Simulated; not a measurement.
# Cu_Al in AlN (F-43m): charge-transition levels and formation energies, part 2 of 2

Charge states of Cu_Al in AlN (F-43m), set against the band edges. Model: a cell of 54 host atoms with 1 Al taken out and 1 Cu put in.

Place-levels on r2SCAN runs: charge-transition levels and formation energies with image-charge correction and potential alignment at the atomic sites; PAW set soft_1.

So far: Set-up; The runs of each charge state.

## (3) Levels against the band edges, r2SCAN

A charged cell interacts with its images and the background, and its potential has another zero than the host's. place-levels removes the first by a point-charge model, screened by the static dielectric constant since the ions have relaxed around the charge, and the second by comparing potentials at atoms far from the defect.

The host is a run of the defect-free crystal in the same cutoffs, grids and k-points, so that basis and sampling errors cancel in part in the differences. The host is run in a cell of 2 atoms on a matching mesh. Its band edges are searched through the zone by a band path, so the gap is smaller than, or equal to, that on the mesh. Chemical potentials are energies per atom of Al (fcc) and Cu (fcc), run with the same functional and cutoff.

levels.point.yaml reads:

```yaml
host:
  run: host.point.run
states: [qm2.point.run, qm1_M1.point.run, q0.point.run, q0_M2.point.run, qp1_M1.point.run, qp1_M3.point.run]
geometry_from:
  qm2.point.run: qm2.relax.run
  qm1_M1.point.run: qm1_M1.relax.run
  q0.point.run: q0.relax_smeared.run
  q0_M2.point.run: q0_M2.relax.run
  qp1_M1.point.run: qp1_M1.relax.run
  qp1_M3.point.run: qp1_M3.relax.run
  host.point.run: host.relax.run
chemical_potentials:
  Al:
    energy: -540.418346
    dataset: <sha256 of the dataset>
  Cu:
    energy: -6631.253193
    dataset: "<sha256 of the dataset>"
epsilon: 4.64
static_epsilon: 8.51
vertical:
  - { from: qm2.point.run, to: qm2.point_neutral.run }
  - { from: qm1_M1.point.run, to: qm1_M1.point_neutral.run }
  - { from: qp1_M1.point.run, to: qp1_M1.point_neutral.run }
  - { from: qp1_M3.point.run, to: qp1_M3.point_neutral.run }
```

The run is started by

```console
$ dft place-levels levels.point.yaml -- --threads 4 --pin off --max-ram 7536MiB
```

The program printed:

```text
[... repeated set-up lines and file paths are left out, and long positions are rounded to six places ...]
(+1/0) 0.570 eV above the valence edge, 3.349 eV under the conduction edge
(0/-1) 1.607 eV above the valence edge, 2.312 eV under the conduction edge
(-1/-2) 2.918 eV above the valence edge, 1.001 eV under the conduction edge
formation energy of charge +1: +5.714 eV with the Fermi level at the valence edge
formation energy of charge 0: +6.284 eV with the Fermi level at the valence edge
formation energy of charge -1: +7.890 eV with the Fermi level at the valence edge
formation energy of charge -2: +10.808 eV with the Fermi level at the valence edge
vertical -2 to 0: no energy, since no alignment is typed
  the change from vertical[0].from (qm2.point.run) to vertical[0].to (qm2.point_neutral.run): by its potential at epsilon 4.64 it stands at 0.383 0.715 0.716, with an rms radius of about 1.9 Å (1.1 1.1 1.1 Å across the planes of the cell's vectors); [...]
vertical -1 to 0: no energy, since no alignment is typed
  the change from vertical[1].from (qm1_M1.point.run) to vertical[1].to (qm1_M1.point_neutral.run): by its potential at epsilon 4.64 it stands at 0.397 0.729 0.731, with an rms radius of about 2.0 Å (1.3 1.3 0.9 Å across the planes of the cell's vectors); [...]
vertical +1 to 0: no energy, since no alignment is typed
  the change from vertical[2].from (qp1_M1.point.run) to vertical[2].to (qp1_M1.point_neutral.run): by its potential at epsilon 4.64 it stands at 0.389 0.724 0.724, with an rms radius of about 1.4 Å (0.8 0.8 0.8 Å across the planes of the cell's vectors); [...]
vertical +1 to 0: no energy, since no alignment is typed
  the change from vertical[3].from (qp1_M3.point.run) to vertical[3].to (qp1_M3.point_neutral.run): by its potential at epsilon 4.64 it stands at 0.382 0.717 0.716, with an rms radius of about 1.4 Å (0.8 0.8 0.8 Å across the planes of the cell's vectors); [...]
  edges by r2scan, gap 3.918 eV; the host is sampled to repeats of 18.54 Å
  the defect's cells are sampled to repeats of 18.54 Å, like sampling
  charge +1: -31159.6553 eV with its correction of +0.375 eV, at epsilon 8.51, aligned at sites: +0.0786 eV, mean over 19 atomic sites at or beyond 4.63 Å from the host's site at [0.3332, 0.6666, 0.6666] by the defect at [0.3333, 0.6667, 0.6667], with [...]
  charge 0: +0.000 eV for its dipole among its images, +0.000 omitted
  charge -1: -31144.0779 eV with its correction of +0.150 eV, at epsilon 8.51, aligned at sites: +0.1456 eV, mean over 19 atomic sites at or beyond 4.63 Å from the host's site at [0.3332, 0.6666, 0.6666] by the defect at [0.3333, 0.6667, 0.6667], with [...]
  charge -2: -31134.4596 eV with its correction of +0.859 eV, at epsilon 8.51, aligned at sites: +0.1623 eV, mean over 19 atomic sites at or beyond 4.63 Å from the host's site at [0.3332, 0.6666, 0.6666] by the defect at [0.3333, 0.6667, 0.6667], with [...]
  charge +1: states[4] (qp1_M1.point.run) stands 0.228 eV higher, with a moment of 1.00 μB against 3.00
  charge 0: states[2] (q0.point.run) stands 0.360 eV higher, with a moment of 0.00 μB against 2.00
  states[2] (q0.point.run): levels filled in part (TS 0.009 eV): its energy is of no whole electron's
  of states[5] (qp1_M3.point.run): its alignment with the host at atomic sites is doubtful: the mean over the far sites moves by -0.1363 eV from their farther parts to their nearer, more than 0.05 eV. [...]
  of states[3] (q0_M2.point.run): stability_check_not_made
  of states[1] (qm1_M1.point.run): its alignment with the host at atomic sites is doubtful: the mean over the far sites moves by +0.1693 eV from their farther parts to their nearer, more than 0.05 eV. [...]
  of states[0] (qm2.point.run): it parts from the run that its charge is read beside by 2 carriers, of which the mean alone is read, by its potential at epsilon 4.64, taken for that of held ions (one typed too small widens it): that is narrow, but one of them [...]
  of states[4] (qp1_M1.point.run): its alignment with the host at atomic sites is doubtful: the mean over the far sites moves by -0.1475 eV from their farther parts to their nearer, more than 0.05 eV. [...]
  of vertical[0].from (qm2.point.run): it parts from the run that its charge is read beside by 2 carriers, of which the mean alone is read, by its potential at epsilon 4.64, taken for that of held ions (one typed too small widens it): that is narrow, but one [...]
  vertical[0].to (qm2.point_neutral.run): levels filled in part (TS 0.019 eV): its energy is of no whole electron's
  of vertical[1].from (qm1_M1.point.run): stability_check_not_made
  vertical[1].to (qm1_M1.point_neutral.run): levels filled in part (TS 0.015 eV): its energy is of no whole electron's
  of vertical[2].from (qp1_M1.point.run): stability_check_not_made
  vertical[2].to (qp1_M1.point_neutral.run): levels filled in part (TS 0.019 eV): its energy is of no whole electron's
  of vertical[3].from (qp1_M3.point.run): stability_check_not_made
  vertical[3].to (qp1_M3.point_neutral.run): levels filled in part (TS 0.019 eV): its energy is of no whole electron's
```

Elapsed: 0.52 s, on 4 threads of Arm Neoverse V2, shared host.

Levels between the charges placed, in eV above the valence top:

```
        gap (eV)  (+1/0)  (0/−1)  (−1/−2)
r2SCAN      3.92    0.57    1.61     2.92
```

Corrections by state:

```csv
charge,moment (μB),image terms and alignment (eV),band filling (eV),ε used,"over the lowest of its charge, as the program ranks them, band filling apart (eV)"
+1,3.0,0.375,-,8.51,0.000
0,2.0,0.000,-,-,0.000
−1,1.0,0.150,-,8.51,0.000
−2,0.0,0.859,-,8.51,0.000
+1,1.0,0.364,-,8.51,0.228
0,0.0,0.000,-,-,0.360
```

The charged structures listed were also run neutral, and place-levels reads from each pair, by the potential or the spins, how wide the charge is by which they differ; that can be the carrier of either run.

```
charge  rms radius (Å)  spread where it is widest against the cell (Å)  wide from (Å)  reading
    +1             1.4                                            0.80           1.31   narrow
    −1             2.0                                            1.28           1.31   narrow
    −2             1.9                                            1.08           1.31   narrow
```

The neutral runs of these pairs need not share the spin of the lowest neutral state, and very wide values only mean spread over the cell.

From the program's caveats on the states, each cut to its opening words:

- charge +1 (3 μB): its alignment with the host at atomic sites is doubtful: the mean over the far sites moves by -0.1363 eV from their farther parts to their nearer, more than [...]
- charge +1 (3 μB), 0 (2 μB), −1 (1 μB), +1 (1 μB): flagged: stability check not made
- charge −1 (1 μB): its alignment with the host at atomic sites is doubtful: the mean over the far sites moves by +0.1693 eV from their farther parts to their nearer, more than [...]
- charge −2: it parts from the run that its charge is read beside by 2 carriers, of which the mean alone is read, by its potential at epsilon 4.64, taken for that of held [...]
- charge −2: its alignment with the host at atomic sites is doubtful: the mean over the far sites moves by +0.3121 eV from their farther parts to their nearer, more than [...]
- charge +1 (1 μB): its alignment with the host at atomic sites is doubtful: the mean over the far sites moves by -0.1475 eV from their farther parts to their nearer, more than [...]

The host's formation energy from the elements is -1.603 eV per atom; it sets how far the chemical potentials can move.

Limit set by the element alone; other compounds of these elements are not counted. Chemical potentials from the elements' reference states: Al 0.00 eV, N -3.21 eV, Cu 0.00 eV. Formation energy by charge state (Al-rich; gap 3.92 eV):

| charge | at valence top (eV) | at conduction bottom (eV) | correction included (eV) |
| --- | --- | --- | --- |
| +1 | 5.71 | 9.63 | 0.37 |
| 0 | 6.28 | 6.28 | 0.00 |
| −1 | 7.89 | 3.97 | 0.15 |
| −2 | 10.81 | 2.97 | 0.86 |

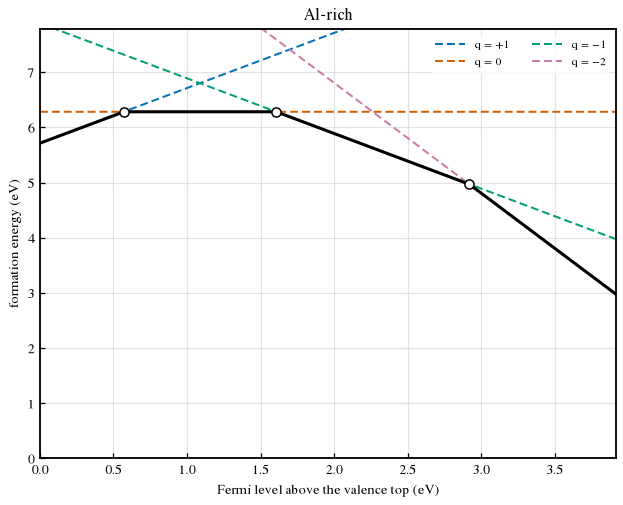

Formation energy against Fermi level; the thick line follows the lowest charge state and circles mark the transition levels.

Limit set by the element alone; other compounds of these elements are not counted. Chemical potentials from the elements' reference states: N 0.00 eV, Al -3.21 eV, Cu 0.00 eV. Formation energy by charge state (N-rich; gap 3.92 eV):

```csv
charge,at valence top (eV),at conduction bottom (eV),correction included (eV)
+1,2.51,6.43,0.37
0,3.08,3.08,0.00
−1,4.68,0.77,0.15
−2,7.60,-0.23,0.86
```

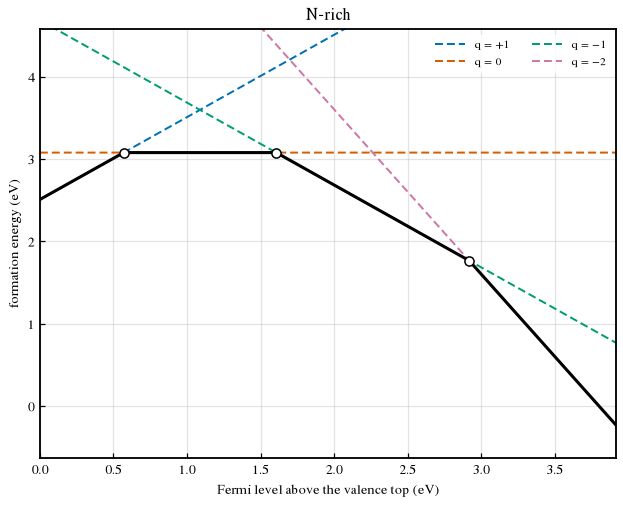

Formation energy against Fermi level; the thick line follows the lowest charge state and circles mark the transition levels.

## (4) Outcome

```json
{
 "gap of the host": "3.92 eV (r2SCAN)",
 "level (plus 1/0)": "0.57 eV above the valence top",
 "level (0/minus 1)": "1.61 eV above the valence top",
 "level (minus 1/minus 2)": "2.92 eV above the valence top",
 "lowest of the charges placed, just above the valence top (0.02 eV)": "+1",
 "lowest of the charges placed, just below the conduction bottom (0.02 eV)": "−2",
 "lowest formation energy at mid-gap of the charges run, Al-rich": "5.93 eV",
 "lowest formation energy at mid-gap of the charges run, N-rich": "2.73 eV"
}
```

Of the charges placed (−2, −1, 0 and +1), the lowest changes at 0.57 eV (+1/0), 1.61 eV (0/−1) and 2.92 eV (−1/−2) above the valence top, in a gap of 3.92 eV. Charges above +1 and below −2 were not placed, so these runs say nothing of levels that involve them. States placed: +1 at 3 μB and 1 μB; 0 at 2 μB and 0 μB; −1 at 1 μB; −2 at 0 μB. Other spin states or structures, where not listed, weren't placed. Cu is taken at its element; compounds, which aren't counted here, bound the chemical potentials and would shift these formation energies. The program doubts the alignment of potentials for at least one state, a sign that the cell is small. What this leaves open: r2SCAN makes the gap too small and tends to spread out bound carriers; where a gas molecule sets a chemical potential or the host's formation energy, its binding is uncorrected; force components of up to 0.19 eV/Å remain in a run at the final settings.

[Logs are printed without paths, hosts, clocks, repeated set-up lines and the standing remarks that a program may print on its own settings, such as how far it seeks lower states.]

[Hosts, paths, dates, database ids (printed as entryN), source tags and the programs' standing remarks are cut or masked in the printed files.]

[Where a table of states has a column of steps, it counts the stored structures, which are thinned; the runs took as many ionic steps or more.]

[A defect's name tells the site on which it was built; relaxed atoms can leave that site.]

[For some hosts the program warned that the k-mesh of the response run may be too coarse for force constants and the static dielectric constant; such warnings are not shown here.]
